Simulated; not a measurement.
Cell and atoms:

```xyz
10
Lattice="5.6459 0.0000 0.0000 0.0000 5.6459 0.0000 0.0000 0.0000 5.3922" Properties=species:S:1:pos:R:3 pbc="T T T"
Y     0.0000    0.0000    0.0000
Y     2.8230    2.8230    0.0000
P     0.0000    2.8230    3.9590
P     2.8230    0.0000    1.4331
Pt    0.0000    2.8230    0.7776
Pt    2.8230    0.0000    4.6146
Pt    1.4115    1.4115    2.6961
Pt    1.4115    4.2344    2.6961
Pt    4.2344    4.2344    2.6961
Pt    4.2344    1.4115    2.6961
```

> Before looking at a picture, describe the arrangement of atoms.

The compound is YPPt₃. It is primitive tetragonal, space group P4/nmm (No. 129). In the cell are 2 Y, 2 P, 6 Pt, which makes 2 formula units.

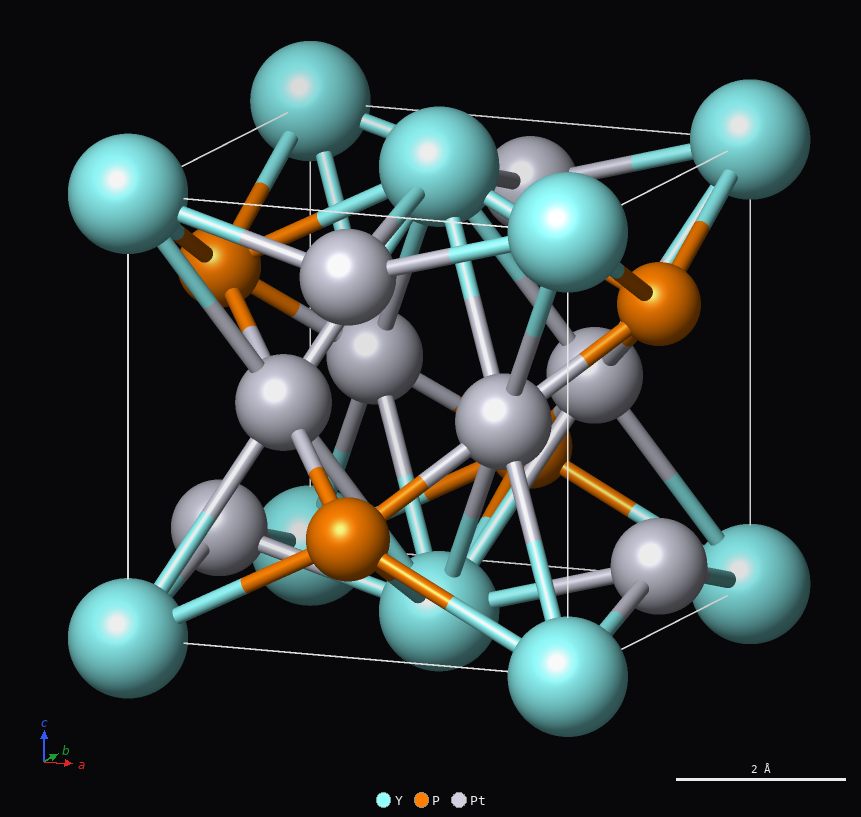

Figure: ball-and-stick view slightly off an axis. Lines trace the edges of the conventional unit cell. Colours: yttrium teal, phosphorus orange, platinum light grey.

Its origin is a measured structure from the Crystallography Open Database, with elements exchanged, so it need not be a known form of the compound. Earlier steps of the study, as a rule a relaxation of our own, may have changed the cell and positions, so they can lie some per cent off the listed ones. An electronic-structure calculation with the program was run on it.

The PBEsol single point behind this (10 atoms in its input) took 2.5 s (wall time) on 8 threads of Arm Neoverse V1, with a peak memory of 0.95 GiB. Command: `dft run input.yaml --threads 8 --pin off --max-ram 14336MiB --backend cpu --events-out ev --progress --plain --runs-dir out`. The host was shared with other jobs. The program was a development build.
